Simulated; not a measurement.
# Single-point calculation of SnSe2

System: SnSe2 (P-3m1, 3 atoms in the cell).
Method: DFT PBE+D3(BJ), scalar-relativistic, plane waves, PAW, no spin polarisation.

The structure derives from an entry of the Crystallography Open Database. Figures and captions count atoms from 1; the log counts them from 0 in places.

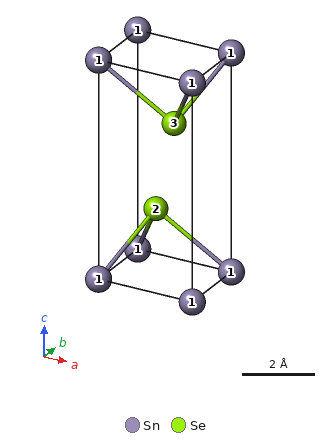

The structure (ball-and-stick view of the cell of the calculation, seen slightly off an axis; atoms are numbered from 1 in the order of the input). Near neighbours in the crystal (not all of them lie inside the picture): Sn has 6 Se at 2.78 Å; Se has 3 Sn at 2.78 Å.

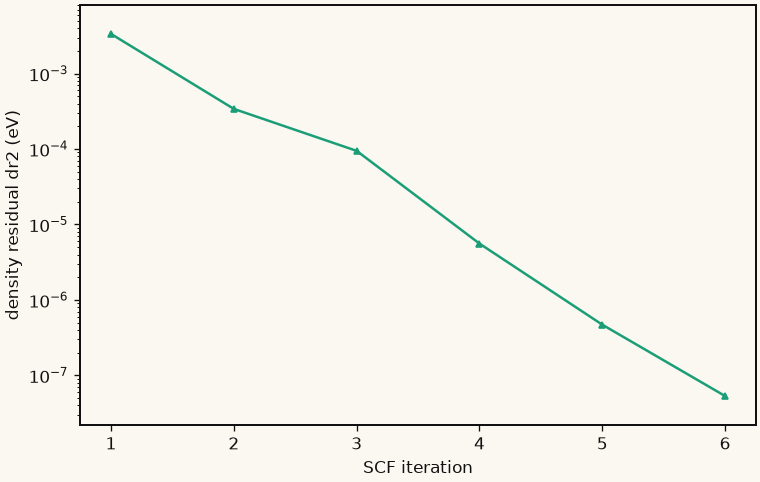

Convergence of the self-consistent field: density residual dr2 against the SCF iteration. The residual falls at every step.

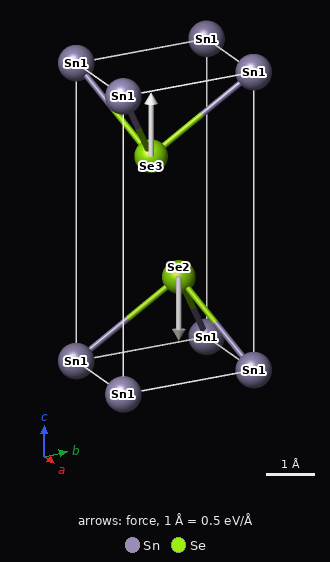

Forces on the atoms as white arrows (ball-and-stick view of the cell of the calculation, seen slightly off an axis; atoms are numbered from 1 in the order of the input). The largest act on Se2, Se3 (0.68 eV/Å). The geometry is not a stationary point of this energy.

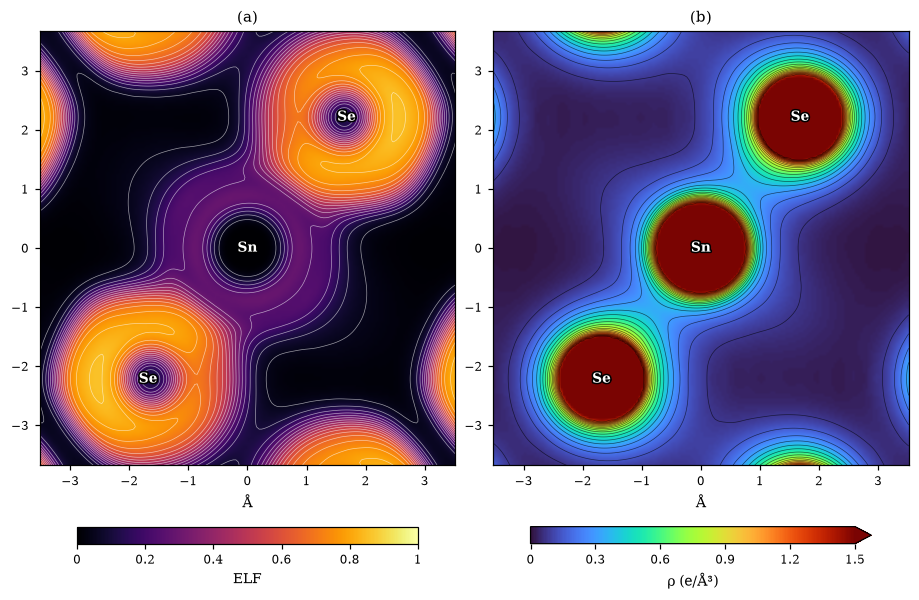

(a) ELF; (b) valence pseudo-density on the (110) plane of the conventional cell. The plane passes through Sn and Se nuclei. Sn–Se (2.78 Å): ρ is about 0.35 e/Å³ halfway; the ELF is about 0.60 at the midpoint. Away from the nuclei the density in this plane falls to 0.009 e/Å³ at its lowest. In a PAW calculation such maps are meaningful between the atoms, not at the nuclei.

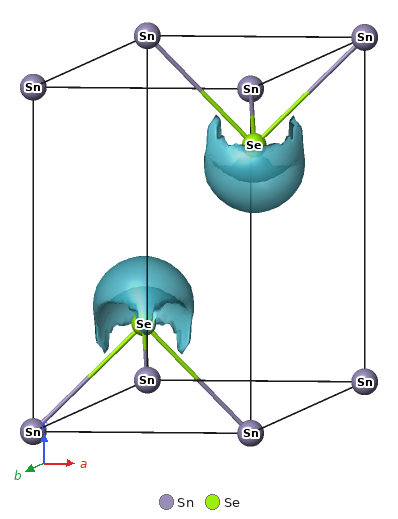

Isosurface of the electron localisation function at 0.8 (cyan), seen at an oblique angle. Core shells and regions of very low density are left out. Sticks mark near contacts. The outline is the cell set on symmetry axes. Profiles from the grid: Sn–Se (2.78 Å): the ELF is about 0.60 at the midpoint.

The input that produced these results follows, with the program's output.

### Input file
```yaml
crystal:
  lattice:
    - [3.8400433021, 0.0, 0.0]
    - [-1.9200216511, 3.3255750513, 0.0]
    - [0.0, 0.0, 6.3344]
  atoms:
    - { symbol: Sn, position: [0.0, 0.0, 0.0] }
    - { symbol: Se, position: [0.3333333333, 0.6666666667, 0.2651331237] }
    - { symbol: Se, position: [0.6666666667, 0.3333333333, 0.7348668763] }
basis:
  ecutwfc: 420
kpoints:
  mp_grid: { grid: [12, 12, 6] }
hamiltonian:
  xc: pbe
  dispersion: d3bj
scf:
  occupations: { method: gaussian, width: 0.03 }
output:
  forces: true
  stress: true
  eigenvalues: true
  write_density: true
  write_potential: true
  elf: true
  volumetric_format: npy
```

Command:
```bash
dft run input.yaml --threads 1 --pin off --max-ram 2048MiB --backend cpu --events-out ev --progress --plain --runs-dir out
```

### What the program printed
```
Engine: dft, x86_64-unknown-linux-gnu
Pseudopotentials: kind: paw
Pseudopotential: Sn, paw, valence charge 14, recommended cutoff 420 eV (normal), Sn.paw
Pseudopotential: Se, paw, valence charge 16, recommended cutoff 420 eV (normal), Se.paw
Functional definition: PBE
  parameter kappa = 0.804
  parameter beta = 0.06672455060314922
  exchange = pbe_x(kappa = kappa, mu = beta*pi^2/3)
  correlation = pbe_c(beta = beta)
Crystal: 3 atoms, lattice volume = 80.893 Å³
Basis set: ecut = 420 eV, 1581 PW (Γ), exchange–correlation on 54×54×90 points (8 copies of the dense FFT grid, shifted against one another)
Bands: 28, of which v1, the nominal top of the filled ones, is band 23 counted from 1 (22 counted from 0)
Symmetry: 12 space group operations
Space group: P-3m1 (ITA 164), of the structure as read, at distance tolerance 4.3e-5 Å
k-points: 100 of 864
Non-local potential: Sn, projectors of the file, l = 0: 2, l = 1: 2, l = 2: 2, l = 3: 2
Non-local potential: Se, projectors of the file, l = 0: 2, l = 1: 2, l = 2: 3, l = 3: 1
PAW form: soft (Blöchl's): semilocal exchange-correlation on the pseudo side does not see the compensation charge
PAW one-centre angular grid: Sn, 590 points (default); XC on 64 Gauss nodes
PAW one-centre angular grid: Se, 590 points (default); XC on 64 Gauss nodes
Initial density: superposition of atomic densities (neutral atoms: chi_scale 0, normalization atom), corrected by the library's trained network
Initial wavefunctions: pseudopotential atomic-orbital guess
Functional: x = pbe(κ = 0.804, μ = 0.2195149727645171), c = pbe(β = 0.06672455060314922)
SCF iter   1: F=—  HF=-16964.351669 eV  |F-HF|=—  |Δ(HF+E_count)|=         —  Δρ=1.67e-3  dr2=3.35e-3  ethr=1.77e-3  ⟨swp⟩=6.7  Hψ=12484  notcnv=0
preconditioner: auto → Resta (q_TF=auto, 2.483 Å⁻¹)  ε∞=2.8  [insulator: Δε(μ)=0.315 eV  Ē_g=15.754 eV  σ=0.030 eV  W_gap=1.00  n_scr=22 (ndim 8)  ℏωp=21.1 eV  f_vac=0.057  D(μ)=0.00/eV (n_scr^D=0)  ε∞_Penn≈2.8]
SCF iter   2: F=—  HF=-16964.350492 eV  |F-HF|=—  |Δ(HF+E_count)|=   1.18e-3  Δρ=7.04e-4  dr2=3.40e-4  ethr=7.29e-6  ⟨swp⟩=2.8  Hψ=6218  notcnv=0  defer=98
SCF iter   3: F=—  HF=-16964.350560 eV  |F-HF|=—  |Δ(HF+E_count)|=   6.86e-5  Δρ=3.89e-4  dr2=9.45e-5  ethr=7.39e-7  ⟨swp⟩=2.6  Hψ=4914  notcnv=0  defer=98
SCF iter   4: F=—  HF=-16964.350600 eV  |F-HF|=—  |Δ(HF+E_count)|=   3.93e-5  Δρ=8.38e-5  dr2=5.58e-6  ethr=2.05e-7  ⟨swp⟩=2.0  Hψ=3332  notcnv=0  defer=98
SCF iter   5: F=—  HF=-16964.350603 eV  |F-HF|=—  |Δ(HF+E_count)|=   3.33e-6  Δρ=2.01e-5  dr2=4.70e-7  ethr=1.21e-8  ⟨swp⟩=2.0  Hψ=5000  notcnv=0  defer=98
SCF iter   6: F=-16964.350604 eV  HF=-16964.350603 eV  |F-HF|=8.95e-8  |Δ(HF+E_count)|=   5.71e-7  Δρ=7.18e-6  dr2=5.33e-8  ethr=2.17e-10  ⟨swp⟩=12.7  Hψ=22693  notcnv=0
SCF 1 converged in 6 iterations: F = -16964.350604 eV  dr2 = 5.33e-8
  Residual-converged pass: ⟨swp⟩=1.0  Hψ=3200  notcnv=0  max |occ|·‖R‖ = 7.0e-9 eV (tolerance 1.0e-8 eV)  dr2=5.33e-8  dr2_onsite=1.31e-8  max |Δocc| = 4.2e-22
  greatest PAW one-centre occupation: 1.000 electrons in one spin orbital (limit 2), on the Se atom at site 2 (counted from 0), in its partial waves of l = 2
SCF converged after 6 iterations
Free energy (F): -16964.350604 eV
Harris-Foulkes:  -16964.350603 eV  (|F-HF|=8.95e-8)
Internal energy: -16964.350604 eV  (E = F + TS)
E sigma→0 (E₀):  -16964.350604 eV
Fermi energy:    7.728601 eV
--- Per-component energies (eV) ---
  E_band       = -883.397414
  E_kinetic    = 421.914457
  E_local      = -6019.694307  (includes V_loc(G=0)·N_el)
  E_nonlocal   = -1222.260883
  E_hartree    = 3075.496861
  E_xc         = -588.652048
  E_vxc        = -289.687677  (∫ρ·V_xc dr)
  E_paw        = -7963.467898  (= ΣΔE_a)
  E_vpaw       = 75.340967  (= ΣTr[D̂ρ^β])
  E_aug_tail   = -0.001200  (compensation charges beyond the density's cutoff)
  E_ewald      = -4666.652254
  E_disp       = -1.033334  (pairwise vdW)
  E_smearing   = -0.000000  (= −TS)
  E_closure    = 0.000000  (closes the sum)
  Σ components = -16964.350604   (vs F -16964.350604, Δ=0.00e0)
--- Forces (eV/Å), atoms counted from 1 ---
  atom   1  Sn     0.00000000     0.00000000     0.00000000
  atom   2  Se     0.00000000     0.00000000    -0.68055717
  atom   3  Se    -0.00000000    -0.00000000     0.68055717
  max |Σ_I F_I| component: 1.11e-16 eV/Å
--- Stress (GPa, compression-positive) ---
       -1.971433      -0.000000      -0.000000
        0.000000      -1.971433       0.000000
        0.000000       0.000000      -5.432025
  P = ⅓ Tr σ = -3.1250 GPa (-31.250 kbar)
--- Band table (eV; the first three rows and the last of 100) ---
  k-point 0: bands = ["-39.3209", "-39.3209", "-39.3208", "-39.3208", "-39.3182", "-39.3182", "-39.3179", "-39.3179", "-39.3167", "-39.3165", "-13.7167", "-13.7167", "-13.6795", "-13.6706", "-13.6706", "-5.9578", "-4.5582", "1.1131", "7.1471", "7.1581", "7.1581", "7.3224", "7.3224", "8.2771", "10.8129", "12.1606", "12.1606", "15.3281"]
  k-point 1: bands = ["-39.3209", "-39.3209", "-39.3208", "-39.3208", "-39.3182", "-39.3182", "-39.3179", "-39.3179", "-39.3167", "-39.3165", "-13.7167", "-13.7167", "-13.6795", "-13.6706", "-13.6706", "-5.9110", "-4.6481", "1.2931", "6.4744", "7.1047", "7.1047", "7.3912", "7.3912", "8.8728", "10.7888", "12.0905", "12.0905", "15.2807"]
  k-point 2: bands = ["-39.3209", "-39.3209", "-39.3208", "-39.3208", "-39.3181", "-39.3181", "-39.3179", "-39.3179", "-39.3166", "-39.3166", "-13.7167", "-13.7167", "-13.6795", "-13.6706", "-13.6706", "-5.7959", "-4.8452", "1.7037", "5.5790", "7.0425", "7.0425", "7.4851", "7.4851", "9.6063", "10.6933", "11.9564", "11.9564", "15.0051"]
  k-point 99: bands = ["-39.3206", "-39.3206", "-39.3206", "-39.3206", "-39.3182", "-39.3181", "-39.3181", "-39.3180", "-39.3163", "-39.3163", "-13.7188", "-13.7188", "-13.6782", "-13.6782", "-13.6525", "-4.1629", "-4.1629", "0.6241", "3.6358", "3.6358", "4.0363", "7.0430", "7.0430", "9.3885", "11.4808", "11.4808", "13.0406", "15.9034"]
```

### Results in brief

```tsv
quantity	value
outcome	converged
space group (tolerance 0.01 Å)	P-3m1 (164)
electrons treated	46
free energy	−16964.3506 eV
Fermi energy	7.729 eV
gap on the k-point mesh	0.30 eV
pressure	−3.12 GPa
largest force (length of the vector)	0.681 eV/Å
hardware	1 thread of Intel Xeon (Granite Rapids), 64 GiB of memory available, shared host
wall time	7.2 s
peak memory	0.52 GiB
```
